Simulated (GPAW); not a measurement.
# Monolayer GeS, strain -4 %: surface electronic structure

Aim: the bands that angle-resolved photoemission would see on monolayer GeS, strain -4 %, and the vacuum level.

Program: GPAW 26.7.0. Level of theory: DFT, PBEsol, PAW datasets of GPAW, plane waves, scalar-relativistic. Results are calculated unless marked as measured.

**1. The starting structure**

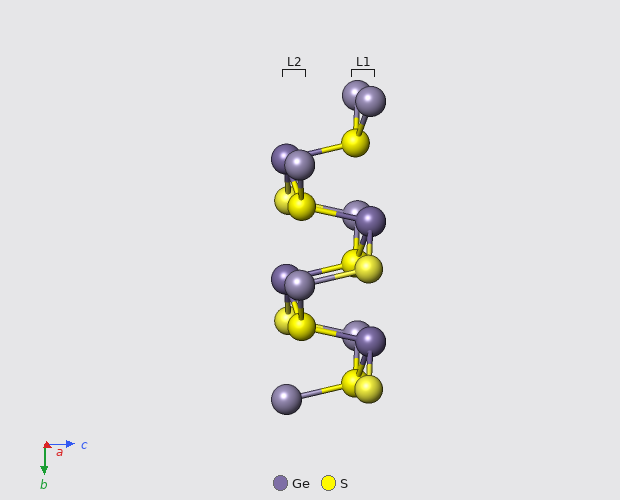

The starting structure, seen from the side, with the c axis across the page (germanium purple, sulfur yellow). 1×2×1 cells are drawn. Some periodic images of atoms are drawn too.

The cell holds 4 atoms: 2 Ge and 2 S. Cell: a = 3.500 Å, b = 4.127 Å, c = 17.681 Å, α = 90.0°, β = 90.0°, γ = 90.0°. It derives from GeS. How the cell was made: sheets cut from a layered crystal; 1 sheet; biaxial strain (%): -4. Regions: L1, 2 atoms (1 S and 1 Ge); L2, 2 atoms (1 Ge and 1 S). Vacuum lies along c.

Coordinates:

```xyz
4
Lattice="3.5002 0.0000 0.0000 0.0000 4.1270 0.0000 0.0000 0.0000 17.6810" Properties=species:S:1:pos:R:3
Ge    2.6251    2.5905   10.1810
S     0.8750    4.1175    9.8834
S     2.6251    2.0540    7.7977
Ge    0.8750    0.5270    7.5000
```

**2. Relaxation**

The cut or typed positions aren't at rest, and spectra shift with geometry, so the relaxation comes first.

run.py reads:

```python
import json
import numpy as np
from ase import Atoms
from ase.parallel import paropen
from gpaw import GPAW, PW, FermiDirac, Mixer, MixerDif, setup_paths
from ase.constraints import FixAtoms
from ase.optimize import BFGS

setup_paths.insert(0, '.')
atoms = Atoms(['Ge', 'S', 'S', 'Ge'],
              cell=[[3.50016, 0.0, 0.0], [0.0, 4.12704, 0.0], [0.0, 0.0, 17.68104]],
              scaled_positions=[[0.75, 0.6277, 0.575817], [0.25, 0.9977, 0.558982], [0.75, 0.4977, 0.441018], [0.25, 0.1277, 0.424183]],
              pbc=(True, True, True))
params = dict(mode=PW(420),
              xc='PBEsol',
              kpts={'size': (6, 6, 1), 'gamma': True},
              occupations=FermiDirac(0.02),
              nbands=-8,
              maxiter=200,
              txt='gs.txt',
              mixer=Mixer(0.05, 8, 80))
atoms.calc = calc = GPAW(**params)
opt = BFGS(atoms, trajectory='relax.traj', logfile='relax.log')
done = opt.run(fmax=0.03, steps=45)
atoms.get_potential_energy()
ef = calc.get_fermi_level()
nk, ns = len(calc.get_ibz_k_points()), calc.get_number_of_spins()
out = dict(free=atoms.get_potential_energy(force_consistent=True), ef=ef, nel=calc.get_number_of_electrons(), cell=atoms.cell[:], frac=atoms.get_scaled_positions(wrap=False),
           eig=[[calc.get_eigenvalues(k, s) for k in range(nk)] for s in range(ns)], forces=atoms.get_forces(apply_constraint=False), done=bool(done))
out['v'] = calc.get_electrostatic_potential().mean(axis=(0, 1))
with paropen('out.json', 'w') as f:
    json.dump(out, f, default=lambda a: a.tolist())
```

Run with:

```bash
$ gpaw-setup -f PBEsol Ge > setup.log
$ gpaw-setup -f PBEsol S > setup.log
$ OMP_NUM_THREADS=1 mpirun -n 2 gpaw python run.py > run.log
```

Numbers of over 12 decimals in the logs are rounded to 6 here.

Output:

```text
__  _  _
 | _ |_)|_||  |
 |__||  | ||/\| - 26.7.0

units:  Angstrom and eV
cores:  2
OpenMP: True

Versions:

Paths:
        _gpaw.cpython-312-x86_64-linux-gnu.so

Git-hashes:

OMP_NUM_THREADS: 1

Environment variables:
  GPAW_CPUPY:          False
  GPAW_DEBUG:          False
  GPAW_MPI_BACKEND:    cgpaw
  GPAW_MPI_OPTIONS:    None
  GPAW_NO_C_EXTENSION: False
  GPAW_NO_GPU_MPI:     False
  GPAW_TRACE:          False
  GPAW_USE_GPUS:       False

Input parameters:
  mode=PW(ecut=420.0),
  kpts=MonkhorstPack(size=(6, 6, 1), gamma=True),
  maxiter=200,
  mixer=Pulay(name='pulay', nmaxold=8, beta=0.05, weight=80, sigma=0.015, g_ss=None),
  nbands=-8,
  occupations=Occupations(name='fermi-dirac', width=0.02, fixmagmom=False),
  xc=XC(name='PBEsol')

Diagonalizing LCAO Hamiltonian
Converting LCAO to pw mode
    .--------.
   /|        |
  / |        |
 *  |        |
 |  |        |
 |  |        |
 |  |        |
 |  |        |
 |  |        |
 |  |        |
 |  | S   Ge |
 |  |        |
 |  |        |
 |  |        |
 |  |    S   |
 |  Ge       |
 |  |        |
 |  |        |
 |  |        |
 |  |        |
 |  |        |
 |  |        |
 |  .--------.
 | /        /
 |/        /
 *--------*

Atoms  # Å, Bohr magnetons
|   | symbol |        x |        y |         z |    initial magnetic moments |
|---|--------|----------|----------|-----------|-----------------------------|
| 0 |     Ge | 2.625120 | 2.590543 | 10.181043 | ( 0.0000,  0.0000,  0.0000) |
| 1 |      S | 0.875040 | 4.117548 |  9.883383 | ( 0.0000,  0.0000,  0.0000) |
| 2 |      S | 2.625120 | 2.054028 |  7.797657 | ( 0.0000,  0.0000,  0.0000) |
| 3 |     Ge | 0.875040 | 0.527023 |  7.499997 | ( 0.0000,  0.0000,  0.0000) |

Unit cell  # Å
| periodic |        x |        y |         z |   lengths |    angles |
|----------|----------|----------|-----------|-----------|-----------|
|      yes | 3.500160 | 0.000000 |  0.000000 |  3.500160 | 90.000000 |
|      yes | 0.000000 | 4.127040 |  0.000000 |  4.127040 | 90.000000 |
|      yes | 0.000000 | 0.000000 | 17.681040 | 17.681040 | 90.000000 |

Number of symmetries: 1
Symmetry operations  # r_c * U_cc + t_c -> r_c
|   | kind |            matrix            |
|---|------|------------------------------|
| 0 |  E   |  1, 0, 0,  0, 1, 0,  0, 0, 1 |

BZ-sampling:
  Number of BZ points: 36
  Number of IBZ points: 20

  Monkhorst-Pack size: [6, 6, 1]
  Monkhorst-Pack shift: [0.083333, 0.083333, 0.0]

K-points  # in reciprocal-cell coordinates
|     |                                coordinates |     weight |
|-----|--------------------------------------------|------------|
|   0 | (  0.00000000,   0.00000000,   0.00000000) | 0.02777778 |
|   1 | (  0.00000000,   0.16666667,   0.00000000) | 0.05555556 |
|   2 | (  0.00000000,   0.33333333,   0.00000000) | 0.05555556 |
|   3 | (  0.00000000,   0.50000000,   0.00000000) | 0.02777778 |
|   4 | (  0.16666667,  -0.33333333,   0.00000000) | 0.05555556 |
|   5 | (  0.16666667,  -0.16666667,   0.00000000) | 0.05555556 |
|   6 | (  0.16666667,   0.00000000,   0.00000000) | 0.05555556 |
|   7 | (  0.16666667,   0.16666667,   0.00000000) | 0.05555556 |
|   8 | (  0.16666667,   0.33333333,   0.00000000) | 0.05555556 |
|   9 | (  0.16666667,   0.50000000,   0.00000000) | 0.05555556 |
| ... |                                            |            |
|  19 | (  0.50000000,   0.50000000,   0.00000000) | 0.02777778 |

Plane wave coefficients: 5034
Cutoff: 420.0 eV

Spin-components: 1 (collinear spins)
Bands:           18
Projectors:      20
Spin-degeneracy: 2
Datatype:        complex128

  Storage: CPU
  Wave functions: 28_460_160 bytes (14_230_080 per core)
  Projectors: 36_365_760 bytes (18_182_880 per core)

Parallelization:
  kpt:    2
  domain: 1
  band:   1

Density:
  Valence electrons: 20.0
  Components: 1
  Grid points: [18 20 84]
  Charge: 0.0  # |e|

Potential:
  Grid points: [18 20 84]

species:
  Ge:
    name:    Germanium
    Z:       32.0
    valence: 4
    core:    28
    charge:  0.0  # [|e|]
    compensation charges:
      type: gauss
      rc: 0.32  # [Å]
      lmax: 2
    cutoffs:
      filter: 1.77  # [Å]
      core: 3.42  # [Å]
    projectors
    | kind |    occ | energy [eV] | rcut [Å] |
    |------|--------|-------------|----------|
    |   4s |  2.000 |     -11.738 |    1.005 |
    |   4p |  2.000 |      -3.898 |    1.005 |
    |    s |        |      15.473 |    1.005 |
    |    p |        |      23.314 |    1.005 |
    |    d |        |       0.000 |    1.005 |

    Using partial waves for Ge as LCAO basis

  S:
    name:    Sulfur
    Z:       16.0
    valence: 6
    core:    10
    charge:  0.0  # [|e|]
    compensation charges:
      type: gauss
      rc: 0.24  # [Å]
      lmax: 2
    cutoffs:
      filter: 1.77  # [Å]
      core: 1.66  # [Å]
    projectors
    | kind |    occ | energy [eV] | rcut [Å] |
    |------|--------|-------------|----------|
    |   3s |  2.000 |     -17.192 |    0.974 |
    |   3p |  4.000 |      -6.978 |    0.979 |
    |    s |        |      10.020 |    0.974 |
    |    p |        |      20.234 |    0.979 |
    |    d |        |       0.000 |    0.900 |

    Using partial waves for S as LCAO basis

Reference energy: -135791.918536  # eV

eigensolver:
  PPCG
  Converge bands: occupied
  niter=2

density mixing:
  Pulay-Mixer
  Linear mixing parameters: 0.05
  Old densities: 8
  Fourier metric: weight=80, sigma=0.015

occupation numbers:
  Fermi-Dirac:
    width: 0.0200  # eV

poisson solver:
  ecut: 3360.0  # eV

xc functional:
  name: PBEsol with 2 nearest neighbor stencil

Initialization done in: 2.860 s

convergence criteria:
- Maximum [total energy] change in last 3 cyles: 0.0005 eV / valence electron
- Maximum integral of absolute [dens]ity change: 0.0001 electrons / valence electron
- Maximum integral of absolute [eigenst]ate change: 4e-08 eV^2 / valence electron
maximum number of iterations: 200

SCF iterations
|iter     |     time |      energy | eigst |  dens |
|---------|----------|-------------|-------|-------|
|iter:   1|          |  -19.609950 | -0.15 |       |
|iter:   2|          |  -19.560495 | -1.68 | -1.00 |
|iter:   3|          |  -19.302316 | -2.05 | -1.04 |
|iter:   4|          |  -19.293952 | -3.09 | -1.32 |
|iter:   5|          |  -19.272527 | -2.81 | -1.40 |
|iter:   6|          |  -19.281798 | -3.07 | -1.95 |
|iter:   7|          |  -19.269826 | -3.23 | -1.90 |
|iter:   8|          |  -19.269845 | -4.80 | -2.52 |
|iter:   9|          |  -19.269846c| -6.00 | -2.52 |
|iter:  10|          |  -19.270280c| -4.32 | -2.50 |
|iter:  11|          |  -19.270057c| -4.00 | -2.49 |
[...]
dipole moment: (0.000273, -17.959651, 0.001363)  # |e|*Ang

Fermi level: -0.702
Eigenvalues  # (at kpt = [0.000, 0.000, 0.000])
| band index |      eig [eV] | occ [0-2] |
|------------|---------------|-----------|
[...]
|        ... |               |           |
[...]
Gap: 1.152 eV
Transition (v -> c):
  (s=0, k=2, n=9, [0.00, 0.33, 0.00]) -> (s=0, k=0, n=10, [0.00, 0.00, 0.00])
Direct/indirect transitions are different
Direct gap: 1.628 eV
Transition at: (s=0, k=0, n=9, [0.00, 0.00, 0.00])

Forces  # eV/Ang
|        x |        y |        z |
|----------|----------|----------|
[...]
Force computation time: 0.144  # s
    .--------.
   /|        |
  / |        |
 *  |        |
[...]
|  |     Ge |
[...]
| S|        |
 |  |    S   |
 |  Ge       |
[...]
|  .--------.
 | /        /
 |/        /
 *--------*

Atoms  # Å, Bohr magnetons
|   | symbol |        x |        y |         z |    initial magnetic moments |
|---|--------|----------|----------|-----------|-----------------------------|
| 0 |     Ge | 2.625120 | 2.517990 | 10.077620 | ( 0.0000,  0.0000,  0.0000) |
| 1 |      S | 0.875040 | 4.193047 |  9.965574 | ( 0.0000,  0.0000,  0.0000) |
| 2 |      S | 2.625120 | 2.129539 |  7.714858 | ( 0.0000,  0.0000,  0.0000) |
| 3 |     Ge | 0.875040 | 0.454469 |  7.602782 | ( 0.0000,  0.0000,  0.0000) |

Unit cell  # Å
| periodic |        x |        y |         z |   lengths |    angles |
|----------|----------|----------|-----------|-----------|-----------|
|      yes | 3.500160 | 0.000000 |  0.000000 |  3.500160 | 90.000000 |
|      yes | 0.000000 | 4.127040 |  0.000000 |  4.127040 | 90.000000 |
|      yes | 0.000000 | 0.000000 | 17.681040 | 17.681040 | 90.000000 |

Initialization done in: 0.349 s

convergence criteria:
- Maximum [total energy] change in last 3 cyles: 0.0005 eV / valence electron
- Maximum integral of absolute [dens]ity change: 0.0001 electrons / valence electron
- Maximum integral of absolute [eigenst]ate change: 4e-08 eV^2 / valence electron
maximum number of iterations: 200

SCF iterations
|iter     |     time |      energy | eigst |  dens |
|---------|----------|-------------|-------|-------|
|iter:   1|          |  -19.388090 | -2.59 |       |
|iter:   2|          |  -19.384836 | -4.28 | -2.04 |
|iter:   3|          |  -19.376343 | -3.25 | -2.12 |
[...]
|iter:   8|          |  -19.375634c| -7.10 | -3.67 |
|iter:   9|          |  -19.375633c| -7.18 | -3.74 |
|iter:  10|          |  -19.375633c| -7.47c| -4.17c|

Converged in 10 steps
SCF loop duration: 12.117 s (1.212 s/step)
Energy contributions relative to reference atoms: (reference = -135791.918536)

Energy contributions:
  Kinetic:          33.153428
  Coulomb:         -31.926674
  Zero:              0.070508
  External:          0.000000
  Xc:              -20.672895
  Entropy:          -0.000000
  Spinorbit:         0.000000
  ----------------------------
  Free energy:     -19.375633
  Extrapolated:    -19.375633

dipole moment: (0.000309, -17.951108, 0.001578)  # |e|*Ang

Fermi level: -0.702
Eigenvalues  # (at kpt = [0.000, 0.000, 0.000])
| band index |      eig [eV] | occ [0-2] |
|------------|---------------|-----------|
[...]
|        ... |               |           |
[...]
Gap: 1.151 eV
Transition (v -> c):
  (s=0, k=2, n=9, [0.00, 0.33, 0.00]) -> (s=0, k=12, n=10, [0.33, 0.00, 0.00])
Direct/indirect transitions are different
Direct gap: 1.771 eV
Transition at: (s=0, k=0, n=9, [0.00, 0.00, 0.00])

Forces  # eV/Ang
|        x |        y |        z |
|----------|----------|----------|
| -0.00000 | -0.06988 |  0.05912 |  # Ge   0
|  0.00000 |  0.07288 |  0.03531 |  # S    1
| -0.00000 |  0.07275 | -0.03559 |  # S    2
|  0.00000 | -0.06979 | -0.05890 |  # Ge   3

Force computation time: 0.164  # s
    .--------.
   /|        |
  / |        |
 *  |        |
[...]
|  |        |
 |  |     Ge |
 |  |        |
 | S|        |
 |  |    S   |
 |  Ge       |
 |  |        |
 |  |        |
 |  |        |
 |  |        |
 |  |        |
 |  |        |
 |  .--------.
 | /        /
 |/        /
 *--------*

Atoms  # Å, Bohr magnetons
|   | symbol |        x |        y |         z |    initial magnetic moments |
|---|--------|----------|----------|-----------|-----------------------------|
| 0 |     Ge | 2.625120 | 2.512841 | 10.077547 | ( 0.0000,  0.0000,  0.0000) |
| 1 |      S | 0.875040 | 4.198233 |  9.973498 | ( 0.0000,  0.0000,  0.0000) |
| 2 |      S | 2.625120 | 2.134727 |  7.706930 | ( 0.0000,  0.0000,  0.0000) |
| 3 |     Ge | 0.875040 | 0.449317 |  7.602847 | ( 0.0000,  0.0000,  0.0000) |

Unit cell  # Å
| periodic |        x |        y |         z |   lengths |    angles |
|----------|----------|----------|-----------|-----------|-----------|
|      yes | 3.500160 | 0.000000 |  0.000000 |  3.500160 | 90.000000 |
|      yes | 0.000000 | 4.127040 |  0.000000 |  4.127040 | 90.000000 |
|      yes | 0.000000 | 0.000000 | 17.681040 | 17.681040 | 90.000000 |

Initialization done in: 0.382 s

convergence criteria:
- Maximum [total energy] change in last 3 cyles: 0.0005 eV / valence electron
- Maximum integral of absolute [dens]ity change: 0.0001 electrons / valence electron
- Maximum integral of absolute [eigenst]ate change: 4e-08 eV^2 / valence electron
maximum number of iterations: 200

SCF iterations
|iter     |     time |      energy | eigst |  dens |
|---------|----------|-------------|-------|-------|
|iter:   1|          |  -19.381319c| -3.29 |       |
|iter:   2|          |  -19.380221c| -4.97 | -2.30 |
|iter:   3|          |  -19.377219c| -3.74 | -2.38 |
|iter:   4|          |  -19.377176c| -5.53 | -2.92 |
|iter:   5|          |  -19.376830c| -4.98 | -2.99 |
|iter:   6|          |  -19.376828c| -6.32 | -3.30 |
|iter:   7|          |  -19.376814c| -5.96 | -3.34 |
|iter:   8|          |  -19.376813c| -7.48c| -3.82 |
|iter:   9|          |  -19.376813c| -7.73c| -3.88 |
|iter:  10|          |  -19.376813c| -8.01c| -4.22c|

Converged in 10 steps
SCF loop duration: 12.439 s (1.244 s/step)
Energy contributions relative to reference atoms: (reference = -135791.918536)

Energy contributions:
  Kinetic:          32.275236
  Coulomb:         -31.207840
  Zero:              0.071655
  External:          0.000000
  Xc:              -20.515863
  Entropy:          -0.000000
  Spinorbit:         0.000000
  ----------------------------
  Free energy:     -19.376813
  Extrapolated:    -19.376813

dipole moment: (0.000287, -17.936919, 0.001444)  # |e|*Ang

Fermi level: -0.682
Eigenvalues  # (at kpt = [0.000, 0.000, 0.000])
| band index |      eig [eV] | occ [0-2] |
|------------|---------------|-----------|
[...]
|        ... |               |           |
[...]
|         10 |         0.072 |     0.000 |
|         11 |         1.697 |     0.000 |
|         12 |         2.755 |     0.000 |
|         13 |         2.881 |     0.000 |
|         14 |         3.575 |     0.000 |
|         15 |         3.733 |     0.000 |
|         16 |         3.763 |     0.000 |
|         17 |         4.992 |     0.000 |

Gap: 1.135 eV
Transition (v -> c):
  (s=0, k=2, n=9, [0.00, 0.33, 0.00]) -> (s=0, k=12, n=10, [0.33, 0.00, 0.00])
Direct/indirect transitions are different
Direct gap: 1.807 eV
Transition at: (s=0, k=0, n=9, [0.00, 0.00, 0.00])

Forces  # eV/Ang
|        x |        y |        z |
|----------|----------|----------|
|  0.00000 | -0.02326 |  0.00845 |  # Ge   0
|  0.00000 |  0.02467 | -0.00419 |  # S    1
| -0.00000 |  0.02454 |  0.00449 |  # S    2
|  0.00000 | -0.02318 | -0.00765 |  # Ge   3

Force computation time: 0.161  # s

timing:  # [seconds]
  Total:  172.288  # ━━━━━━━━━━━━━━━━━━━━━━━━━━━━━━━━━━━━━━━━━━━━━━━━━━━━━━━━
  Init:     2.378  # ━
  SCF:    162.667  # ━━━━━━━━━━━━━━━━━━━━━━━━━━━━━━━━━━━━━━━━━━━━━━━━━━━━━
  Forces:   2.087  # ╸
  Move:     4.246  # ━╸

Max RSS: 230.477  # MiB
```

Run time: 2.9 min. Hardware: 2 MPI ranks of Intel Xeon at 2.80GHz (Skylake/Cascade Lake), shared host.

The steps of the relaxation:

```tsv
step	energy less that of the first step (eV)	largest force (eV/Å)
1	0.0000	0.7594
2	-0.0291	0.6017
3	-0.0848	0.1614
4	-0.0874	0.1327
5	-0.0883	0.1251
6	-0.0894	0.1079
7	-0.0917	0.1452
8	-0.0935	0.1767
9	-0.0961	0.2022
10	-0.0989	0.1913
11	-0.1020	0.1593
12	-0.1060	0.0915
13	-0.1072	0.0250
```

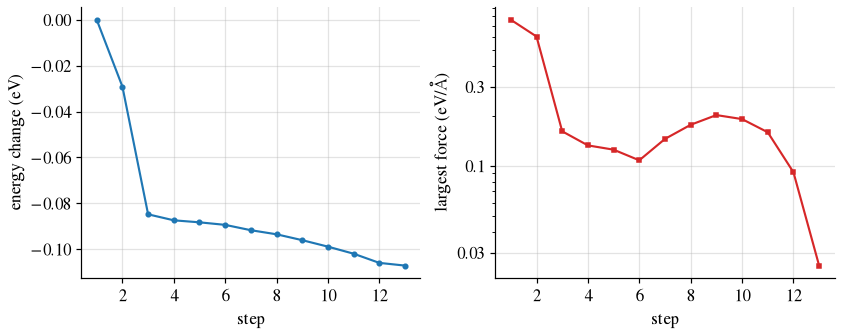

Energy and largest force along the relaxation.

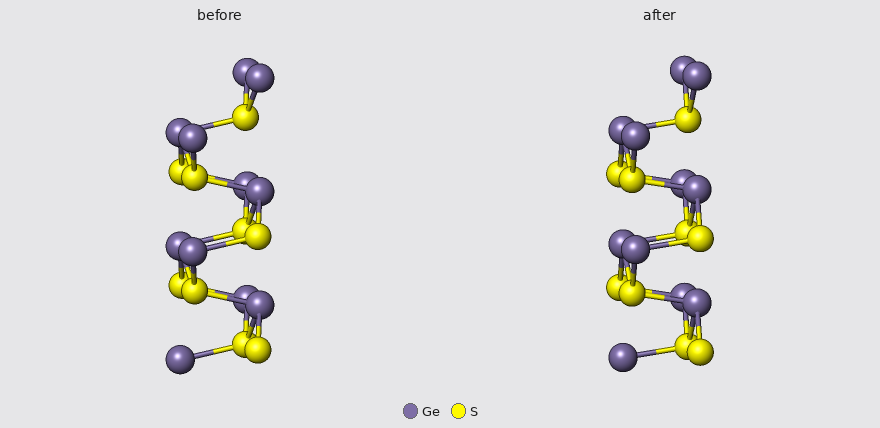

Before and after, at one scale.

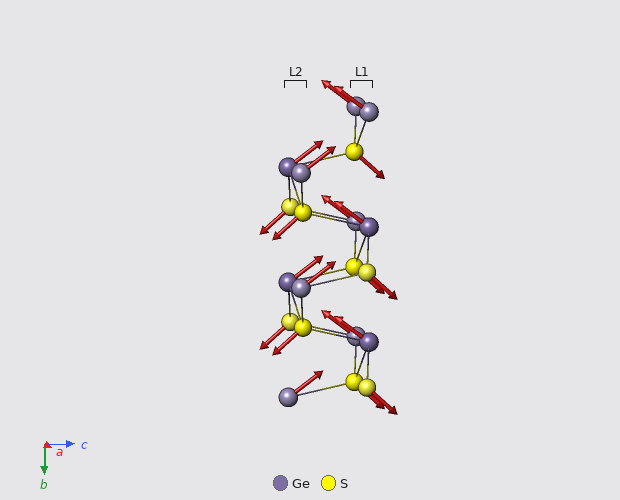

Displacements in the relaxation, exaggerated; the longest in the cell stands for 0.13 Å. 1×2×1 cells are drawn. Some periodic images of atoms are drawn too.

The atoms that moved most (Å):

```tsv
atom	dx	dy	dz	length
Ge1	0.000	-0.078	-0.103	0.129
Ge4	0.000	-0.078	0.103	0.129
S3	0.000	0.081	-0.091	0.121
S2	0.000	0.081	0.090	0.121
```

Final coordinates:

```cif
data_structure
_symmetry_space_group_name_H-M 'P 1'
_symmetry_Int_Tables_number 1
_cell_length_a 3.5002
_cell_length_b 4.1270
_cell_length_c 17.6810
_cell_angle_alpha 90.000
_cell_angle_beta 90.000
_cell_angle_gamma 90.000
_cell_volume 255.41
loop_
_atom_site_label
_atom_site_type_symbol
_atom_site_fract_x
_atom_site_fract_y
_atom_site_fract_z
_atom_site_occupancy
Ge1 Ge 0.75000 0.60887 0.56996 1
S2 S 0.25000 0.01725 0.56408 1
S3 S 0.75000 0.51725 0.43589 1
Ge4 Ge 0.25000 0.10887 0.43000 1
```

A gap read on the k-mesh alone can miss the band edges.

Numbers from this step:

```
free energy                                                         : -19.38 eV
Fermi energy                                                        : -0.6822 eV
gap on the k-mesh                                                   : 1.135 eV
ionisation potential, upper face                                    : 4.462 eV
upper vacuum level less the lowest empty level (Kohn–Sham affinity) : 3.327 eV
ionisation potential, lower face                                    : 4.462 eV
```

The relaxation ends 27 meV an atom lower, with a reported largest force of 0.025 eV/Å.

(Part 1 of 2 ends here.)

[Logs are printed without paths, hosts, clocks, repeated set-up lines and the standing remarks that a program may print on its own settings, such as how far it seeks lower states.]

[Hosts, paths, dates, database ids (printed as entryN), source tags and the programs' standing remarks are cut or masked in the printed files.]

[Maps of the electrostatic potential energy from the unnamed code leave out the sawtooth potential of an applied field or a dipole correction, so their vacuum need not be flat; work functions include it.]
